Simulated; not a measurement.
# Run report: MgO2, geometry relaxation (part 1 of 3)

MgO2 (12 atoms in the cell), computed with DFT, PBE, plane waves, PAW, no spin polarisation.

The structure derives from a Materials Project entry.

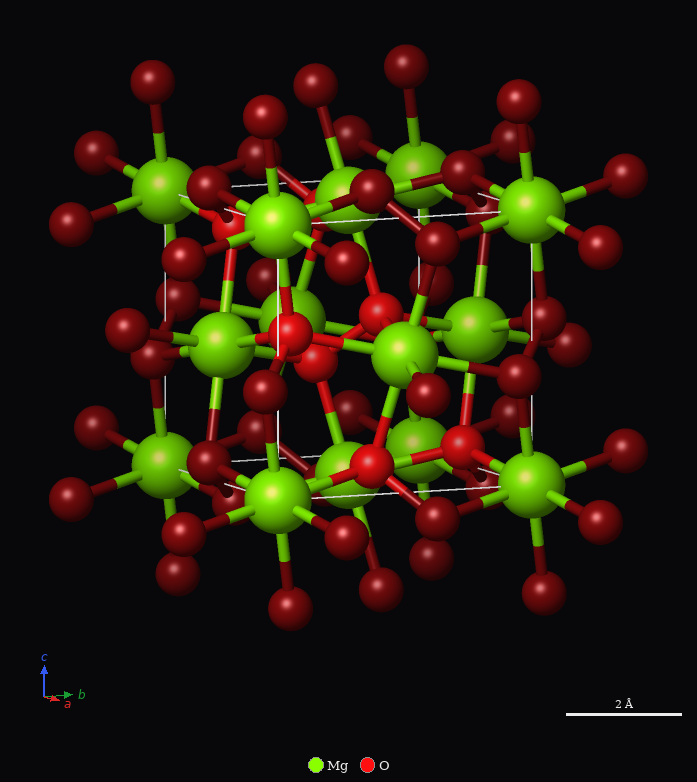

Figure 1. The starting structure (ball-and-stick view of the cell of the calculation, seen slightly off an axis; neighbours outside the cell are drawn fainter).

The input
```yaml
crystal:
  lattice:
    - [4.82861247, 0.0, 0.0]
    - [0.0, 4.82861247, 0.0]
    - [0.0, 0.0, 4.82861247]
  atoms:
    - { symbol: Mg, position: [0.0, 0.5, 0.5] }
    - { symbol: Mg, position: [0.5, 0.5, 0.0] }
    - { symbol: Mg, position: [0.5, 0.0, 0.5] }
    - { symbol: Mg, position: [0.0, 0.0, 0.0] }
    - { symbol: O, position: [0.41057556, 0.08942444, 0.91057556] }
    - { symbol: O, position: [0.08942444, 0.91057556, 0.41057556] }
    - { symbol: O, position: [0.91057556, 0.41057556, 0.08942444] }
    - { symbol: O, position: [0.58942444, 0.58942444, 0.58942444] }
    - { symbol: O, position: [0.41057556, 0.41057556, 0.41057556] }
    - { symbol: O, position: [0.08942444, 0.58942444, 0.91057556] }
    - { symbol: O, position: [0.91057556, 0.08942444, 0.58942444] }
    - { symbol: O, position: [0.58942444, 0.91057556, 0.08942444] }
basis:
  ecutwfc: 240.0
kpoints:
  mp_grid: { grid: [4, 4, 4] }
hamiltonian:
  xc: pbe
scf:
  occupations: { method: gaussian, width: 0.1 }
output:
  forces: true
  stress: true
  eigenvalues: true
relax:
  adjacent_minimum: "off"
  f_tol: 0.05
  max_steps: 80
  cell: { stress_tol: 0.5 }
```

Launch command:
```bash
dft run input.yaml --threads 1 --pin off --max-ram 2560MiB --backend cpu --events-out ev --progress --plain --runs-dir out
```

The program's output
```
Warning: basis.ecutwfc = 240 eV is below the records' recommended 420 eV, and the density's cutoff is lower with it unless basis.ecutrho_ratio is high enough to keep the records' density cutoff: compare with a run at a higher cutoff
Engine: dft, x86_64-unknown-linux-gnu
Pseudopotentials: kind: paw
Pseudopotential: Mg, paw, valence charge 10, recommended cutoff 420 eV (normal), Mg.paw
Pseudopotential: O, paw, valence charge 6, recommended cutoff 420 eV (normal), O.paw
Functional definition: PBE
  parameter kappa = 0.804
  parameter beta = 0.06672455060314922
  exchange = pbe_x(kappa = kappa, mu = beta*pi^2/3)
  correlation = pbe_c(beta = beta)
Crystal: 12 atoms, lattice volume = 112.582 Å³
Basis set: ecut = 240 eV, 949 PW (Γ), exchange–correlation on 50×50×50 points (8 copies of the dense FFT grid, shifted against one another)
Bands: 56, of which v1, the nominal top of the filled ones, is band 44 counted from 1 (43 counted from 0)
Symmetry: 24 space group operations
Space group: Pa-3 (ITA 205), of the structure as read, at distance tolerance 4.8e-5 Å
k-points: 11 of 64
Non-local potential: Mg, projectors of the file, l = 0: 3, l = 1: 2, l = 2: 1
Non-local potential: O, projectors of the file, l = 0: 2, l = 1: 2, l = 2: 1
PAW form: soft (Blöchl's): semilocal exchange-correlation on the pseudo side does not see the compensation charge
PAW one-centre angular grid: Mg, 110 points (default); XC on 64 Gauss nodes
PAW one-centre angular grid: O, 110 points (default); XC on 64 Gauss nodes
Initial density: superposition of atomic densities (neutral atoms: chi_scale 0, normalization atom), corrected by the library's trained network
Initial wavefunctions: pseudopotential atomic-orbital guess
Functional: x = pbe(κ = 0.804, μ = 0.2195149727645171), c = pbe(β = 0.06672455060314922)
SCF iter   1: F=—  HF=-12215.752360 eV  |F-HF|=—  |Δ(HF+E_count)|=         —  Δρ=7.53e-2  dr2=2.15e0  ethr=1.77e-3  ⟨swp⟩=6.0  Hψ=2519  notcnv=0  defer=18
preconditioner: auto → Resta (q_TF=auto, 2.619 Å⁻¹)  ε∞=3.7  [insulator: Δε(μ)=3.850 eV  Ē_g=15.937 eV  σ=0.100 eV  W_gap=1.00  n_scr=32 (ndim 8)  ℏωp=26.2 eV  f_vac=0.003  D(μ)=0.00/eV (n_scr^D=0)  ε∞_Penn≈3.7]
SCF iter   2: F=—  HF=-12215.108592 eV  |F-HF|=—  |Δ(HF+E_count)|=   6.44e-1  Δρ=2.91e-2  dr2=2.19e-1  ethr=1.77e-3  ⟨swp⟩=2.1  Hψ=977  notcnv=0  defer=86
SCF iter   3: F=—  HF=-12215.106615 eV  |F-HF|=—  |Δ(HF+E_count)|=   1.98e-3  Δρ=5.61e-3  dr2=9.87e-3  ethr=2.49e-4  ⟨swp⟩=2.0  Hψ=884  notcnv=0  defer=86
SCF iter   4: F=—  HF=-12215.113409 eV  |F-HF|=—  |Δ(HF+E_count)|=   6.79e-3  Δρ=3.93e-4  dr2=4.01e-5  ethr=1.12e-5  ⟨swp⟩=2.0  Hψ=742  notcnv=0  defer=86
SCF iter   5: F=—  HF=-12215.113463 eV  |F-HF|=—  |Δ(HF+E_count)|=   5.32e-5  Δρ=5.88e-5  dr2=2.13e-6  ethr=4.56e-8  ⟨swp⟩=2.0  Hψ=1092  notcnv=0  defer=86
SCF iter   6: F=—  HF=-12215.113465 eV  |F-HF|=—  |Δ(HF+E_count)|=   2.73e-6  Δρ=1.52e-5  dr2=2.38e-7  ethr=2.42e-9  ⟨swp⟩=2.0  Hψ=1014  notcnv=0  defer=86
SCF iter   7: F=-12215.113466 eV  HF=-12215.113466 eV  |F-HF|=1.27e-8  |Δ(HF+E_count)|=   3.11e-7  Δρ=4.14e-6  dr2=1.48e-8  ethr=1.14e-10  ⟨swp⟩=10.7  Hψ=2497  notcnv=0
SCF 1 converged in 7 iterations: F = -12215.113466 eV  dr2 = 1.48e-8
  greatest PAW one-centre occupation: 1.004 electrons in one spin orbital (limit 2), on the Mg atom at site 3 (counted from 0), in its partial waves of l = 1
relax step   1: F+E_penalty+E_count = -12215.11346565 eV  Δ(F+E_penalty+E_count) = +0.000e0 eV  max|allowed force component| = 9.155e-1 eV/Å  Δτ_max = 0.0000 Å  P = +7.294 GPa  Ω = 112.582 Å³  (7 SCF iters, dr2 threshold 1.00e-7 eV, accepted)
Crystal: 12 atoms, lattice volume = 114.331 Å³
Initial density: handed on by an earlier stage of this run
Initial wavefunctions: those handed on with the density
iter 1 solved again at ethr=4.10e-5 eV; its pass at ethr=3.10e-3 eV (dr2=3.61e-2 eV) is discarded
SCF iter   1: F=—  HF=-12213.949772 eV  |F-HF|=—  |Δ(HF+E_count)|=         —  Δρ=9.62e-3  dr2=3.60e-2  ethr=4.10e-5  ⟨swp⟩=1.0  Hψ=2411  notcnv=0
preconditioner: auto → Resta (q_TF=auto, 2.612 Å⁻¹)  ε∞=3.7  [insulator: Δε(μ)=3.551 eV  Ē_g=15.773 eV  σ=0.100 eV  W_gap=1.00  n_scr=32 (ndim 8)  ℏωp=26.0 eV  f_vac=0.003  D(μ)=0.00/eV (n_scr^D=0)  ε∞_Penn≈3.7]
SCF iter   2: F=—  HF=-12213.943137 eV  |F-HF|=—  |Δ(HF+E_count)|=   6.64e-3  Δρ=4.17e-3  dr2=5.48e-3  ethr=4.09e-5  ⟨swp⟩=2.0  Hψ=775  notcnv=0
SCF iter   3: F=—  HF=-12213.943565 eV  |F-HF|=—  |Δ(HF+E_count)|=   4.28e-4  Δρ=7.09e-4  dr2=1.68e-4  ethr=6.22e-6  ⟨swp⟩=2.0  Hψ=924  notcnv=0
SCF iter   4: F=—  HF=-12213.943726 eV  |F-HF|=—  |Δ(HF+E_count)|=   1.62e-4  Δρ=7.15e-5  dr2=5.27e-6  ethr=1.91e-7  ⟨swp⟩=2.0  Hψ=771  notcnv=0
iter 5 did not close the SCF: its close was put off for the readings that it lacked (scf_convergence_deferred on its scf_iter line)
SCF iter   5: F=-12213.943729 eV  HF=-12213.943729 eV  |F-HF|=6.20e-8  |Δ(HF+E_count)|=   2.26e-6  Δρ=1.51e-5  dr2=1.71e-7  ethr=5.99e-9  ⟨swp⟩=2.0  Hψ=863  notcnv=0
SCF iter   6: F=-12213.943729 eV  HF=-12213.943729 eV  |F-HF|=3.25e-9  |Δ(HF+E_count)|=   8.29e-8  Δρ=2.59e-6  dr2=4.29e-9  ethr=1.94e-10  ⟨swp⟩=3.1  Hψ=2080  notcnv=0
SCF 2 converged in 6 iterations: F = -12213.943729 eV  dr2 = 4.29e-9
  greatest PAW one-centre occupation: 1.005 electrons in one spin orbital (limit 2), on the Mg atom at site 1 (counted from 0), in its partial waves of l = 1
relax step   2: F+E_penalty+E_count = -12213.94372873 eV  Δ(F+E_penalty+E_count) = +1.170e0 eV  max|allowed force component| = 4.378e-1 eV/Å  Δτ_max = 0.0133 Å  P = -1.557 GPa  Ω = 114.331 Å³  energy of the carried Pulay correction = -1.326e0 eV  (6 SCF iters, dr2 threshold 1.20e-6 eV, accepted)
[... from here on the SCF iterations and repeated set-up lines of each step are left out, up to the last step ...]
SCF 3 converged in 6 iterations: F = -12214.170371 eV  dr2 = 1.77e-9
relax step   3: F+E_penalty+E_count = -12214.17037060 eV  Δ(F+E_penalty+E_count) = -2.266e-1 eV  max|allowed force component| = 4.723e-2 eV/Å  Δτ_max = 0.0118 Å  P = -0.468 GPa  Ω = 114.085 Å³  energy of the carried Pulay correction = -1.140e0 eV  (6 SCF iters, dr2 threshold 1.20e-6 eV, accepted)
SCF 4 converged in 6 iterations: F = -12214.943995 eV  dr2 = 4.09e-11
relax step   4: F+E_penalty+E_count = -12214.94399460 eV  Δ(F+E_penalty+E_count) = -7.736e-1 eV  max|allowed force component| = 2.224e-3 eV/Å  Δτ_max = 0.0000 Å  P = +3.094 GPa  Ω = 114.085 Å³  stress off target by 3.09e0 GPa  SCF on the basis re-selected at this cell (its energy is not comparable with the rows above)  (6 SCF iters)
SCF 5 converged in 6 iterations: F = -12214.477269 eV  dr2 = 2.57e-10
relax step   5: F+E_penalty+E_count = -12214.47726946 eV  Δ(F+E_penalty+E_count) = +4.667e-1 eV  max|allowed force component| = 1.023e-3 eV/Å  Δτ_max = 0.0000 Å  P = +0.773 GPa  Ω = 114.715 Å³  energy of the carried Pulay correction = -4.743e-1 eV  (6 SCF iters, dr2 threshold 1.20e-6 eV, accepted)
SCF 6 converged in 6 iterations: F = -12214.314263 eV  dr2 = 2.83e-11
relax step   6: F+E_penalty+E_count = -12214.31426348 eV  Δ(F+E_penalty+E_count) = +1.630e-1 eV  max|allowed force component| = 4.030e-3 eV/Å  Δτ_max = 0.0002 Å  P = -0.020 GPa  Ω = 114.932 Å³  energy of the carried Pulay correction = -6.378e-1 eV  (6 SCF iters, dr2 threshold 1.20e-6 eV, accepted)
SCF 7 converged in 6 iterations: F = -12215.185783 eV  dr2 = 1.15e-10
relax step   7: F+E_penalty+E_count = -12215.18578318 eV  Δ(F+E_penalty+E_count) = -8.715e-1 eV  max|allowed force component| = 4.012e-2 eV/Å  Δτ_max = 0.0000 Å  P = +1.202 GPa  Ω = 114.932 Å³  stress off target by 1.20e0 GPa  SCF on the basis re-selected at this cell (its energy is not comparable with the rows above)  (6 SCF iters)
SCF 8 converged in 6 iterations: F = -12214.942109 eV  dr2 = 1.04e-10
relax step   8: F+E_penalty+E_count = -12214.94210932 eV  Δ(F+E_penalty+E_count) = +2.437e-1 eV  max|allowed force component| = 1.573e-3 eV/Å  Δτ_max = 0.0013 Å  P = +0.255 GPa  Ω = 115.266 Å³  energy of the carried Pulay correction = -2.456e-1 eV  (6 SCF iters, dr2 threshold 1.20e-6 eV, accepted)
SCF 9 converged in 6 iterations: F = -12214.942109 eV  dr2 = 2.75e-14
relax step   9: F+E_penalty+E_count = -12214.94210932 eV  Δ(F+E_penalty+E_count) = -4.547e-11 eV  max|allowed force component| = 1.574e-3 eV/Å  Δτ_max = 0.0000 Å  P = +1.452 GPa  Ω = 115.266 Å³  stress off target by 1.45e0 GPa  SCF on the basis re-selected at this cell (its energy is not comparable with the rows above)  (6 SCF iters)
SCF 10 converged in 6 iterations: F = -12214.517535 eV  dr2 = 1.97e-10
relax step  10: F+E_penalty+E_count = -12214.51753471 eV  Δ(F+E_penalty+E_count) = +4.246e-1 eV  max|allowed force component| = 1.238e-3 eV/Å  Δτ_max = 0.0001 Å  P = -1.238 GPa  Ω = 115.838 Å³  energy of the carried Pulay correction = -4.250e-1 eV  (6 SCF iters, dr2 threshold 1.20e-6 eV, accepted)
SCF 11 converged in 6 iterations: F = -12214.763028 eV  dr2 = 7.92e-11
relax step  11: F+E_penalty+E_count = -12214.76302757 eV  Δ(F+E_penalty+E_count) = -2.455e-1 eV  max|allowed force component| = 6.516e-5 eV/Å  Δτ_max = 0.0000 Å  P = +0.310 GPa  Ω = 115.508 Å³  energy of the carried Pulay correction = -1.804e-1 eV  (6 SCF iters, dr2 threshold 1.20e-6 eV, accepted)
SCF 12 converged in 6 iterations: F = -12215.186802 eV  dr2 = 2.97e-11
relax step  12: F+E_penalty+E_count = -12215.18680202 eV  Δ(F+E_penalty+E_count) = -4.238e-1 eV  max|allowed force component| = 2.529e-2 eV/Å  Δτ_max = 0.0000 Å  P = +0.772 GPa  Ω = 115.508 Å³  stress off target by 7.72e-1 GPa  SCF on the basis re-selected at this cell (its energy is not comparable with the rows above)  (6 SCF iters)
SCF 13 converged in 6 iterations: F = -12215.065438 eV  dr2 = 2.57e-11
relax step  13: F+E_penalty+E_count = -12215.06543793 eV  Δ(F+E_penalty+E_count) = +1.214e-1 eV  max|allowed force component| = 5.497e-3 eV/Å  Δτ_max = 0.0007 Å  P = +0.163 GPa  Ω = 115.675 Å³  energy of the carried Pulay correction = -1.220e-1 eV  (6 SCF iters, dr2 threshold 1.20e-6 eV, accepted)
SCF 14 converged in 6 iterations: F = -12215.262282 eV  dr2 = 5.46e-12
relax step  14: F+E_penalty+E_count = -12215.26228217 eV  Δ(F+E_penalty+E_count) = -1.968e-1 eV  max|allowed force component| = 1.899e-2 eV/Å  Δτ_max = 0.0000 Å  P = +0.611 GPa  Ω = 115.675 Å³  stress off target by 6.11e-1 GPa  SCF on the basis re-selected at this cell (its energy is not comparable with the rows above)  (6 SCF iters)
SCF 15 converged in 6 iterations: F = -12215.147453 eV  dr2 = 2.29e-11
relax step  15: F+E_penalty+E_count = -12215.14745260 eV  Δ(F+E_penalty+E_count) = +1.148e-1 eV  max|allowed force component| = 7.473e-4 eV/Å  Δτ_max = 0.0007 Å  P = +0.248 GPa  Ω = 115.833 Å³  energy of the carried Pulay correction = -1.153e-1 eV  (6 SCF iters, dr2 threshold 9.33e-7 eV, accepted)
SCF 16 converged in 6 iterations: F = -12215.147453 eV  dr2 = 1.51e-13
relax step  16: F+E_penalty+E_count = -12215.14745260 eV  Δ(F+E_penalty+E_count) = -3.638e-12 eV  max|allowed force component| = 7.469e-4 eV/Å  Δτ_max = 0.0000 Å  P = +0.731 GPa  Ω = 115.833 Å³  stress off target by 7.31e-1 GPa  SCF on the basis re-selected at this cell (its energy is not comparable with the rows above)  (6 SCF iters)
SCF 17 converged in 6 iterations: F = -12214.940501 eV  dr2 = 4.33e-11
relax step  17: F+E_penalty+E_count = -12214.94050058 eV  Δ(F+E_penalty+E_count) = +2.070e-1 eV  max|allowed force component| = 7.508e-3 eV/Å  Δτ_max = 0.0003 Å  P = -0.571 GPa  Ω = 116.115 Å³  energy of the carried Pulay correction = -2.071e-1 eV  (6 SCF iters, dr2 threshold 1.20e-6 eV, accepted)
SCF 18 converged in 6 iterations: F = -12215.042547 eV  dr2 = 1.46e-11
relax step  18: F+E_penalty+E_count = -12215.04254691 eV  Δ(F+E_penalty+E_count) = -1.020e-1 eV  max|allowed force component| = 6.465e-4 eV/Å  Δτ_max = 0.0003 Å  P = +0.066 GPa  Ω = 115.976 Å³  energy of the carried Pulay correction = -1.053e-1 eV  (6 SCF iters, dr2 threshold 8.16e-7 eV, accepted)
SCF 19 converged in 6 iterations: F = -12215.042547 eV  dr2 = 9.99e-14
relax step  19: F+E_penalty+E_count = -12215.04254691 eV  Δ(F+E_penalty+E_count) = +1.819e-12 eV  max|allowed force component| = 6.458e-4 eV/Å  Δτ_max = 0.0000 Å  P = +0.776 GPa  Ω = 115.976 Å³  stress off target by 7.76e-1 GPa  SCF on the basis re-selected at this cell (its energy is not comparable with the rows above)  (6 SCF iters)
SCF 20 converged in 6 iterations: F = -12214.920657 eV  dr2 = 1.57e-11
relax step  20: F+E_penalty+E_count = -12214.92065714 eV  Δ(F+E_penalty+E_count) = +1.219e-1 eV  max|allowed force component| = 2.245e-3 eV/Å  Δτ_max = 0.0001 Å  P = +0.010 GPa  Ω = 116.142 Å³  energy of the carried Pulay correction = -1.223e-1 eV  (6 SCF iters, dr2 threshold 1.20e-6 eV, accepted)
SCF 21 converged in 6 iterations: F = -12214.920657 eV  dr2 = 1.16e-13
relax step  21: F+E_penalty+E_count = -12214.92065714 eV  Δ(F+E_penalty+E_count) = +0.000e0 eV  max|allowed force component| = 2.245e-3 eV/Å  Δτ_max = 0.0000 Å  P = +0.842 GPa  Ω = 116.142 Å³  stress off target by 8.42e-1 GPa  SCF on the basis re-selected at this cell (its energy is not comparable with the rows above)  (6 SCF iters)
SCF 22 converged in 6 iterations: F = -12214.804669 eV  dr2 = 1.85e-11
relax step  22: F+E_penalty+E_count = -12214.80466949 eV  Δ(F+E_penalty+E_count) = +1.160e-1 eV  max|allowed force component| = 7.856e-4 eV/Å  Δτ_max = 0.0000 Å  P = +0.115 GPa  Ω = 116.299 Å³  energy of the carried Pulay correction = -1.165e-1 eV  (6 SCF iters, dr2 threshold 1.20e-6 eV, accepted)
SCF 23 converged in 6 iterations: F = -12214.893884 eV  dr2 = 4.05e-12
relax step  23: F+E_penalty+E_count = -12214.89388352 eV  Δ(F+E_penalty+E_count) = -8.921e-2 eV  max|allowed force component| = 3.779e-3 eV/Å  Δτ_max = 0.0000 Å  P = +0.568 GPa  Ω = 116.299 Å³  stress off target by 5.68e-1 GPa  SCF on the basis re-selected at this cell (its energy is not comparable with the rows above)  (6 SCF iters)
SCF 24 converged in 6 iterations: F = -12214.802691 eV  dr2 = 6.94e-12
relax step  24: F+E_penalty+E_count = -12214.80269136 eV  Δ(F+E_penalty+E_count) = +9.119e-2 eV  max|allowed force component| = 1.435e-3 eV/Å  Δτ_max = 0.0001 Å  P = +0.178 GPa  Ω = 116.423 Å³  energy of the carried Pulay correction = -9.148e-2 eV  (6 SCF iters, dr2 threshold 8.08e-7 eV, accepted)
SCF 25 converged in 6 iterations: F = -12214.802691 eV  dr2 = 9.99e-14
```

The PBE cell relaxation behind this (12 atoms in its input) took 2.4 min of wall time on one thread of AMD EPYC (Zen 3), with a peak memory of 0.34 GiB. The host was shared, and the program was a development build.
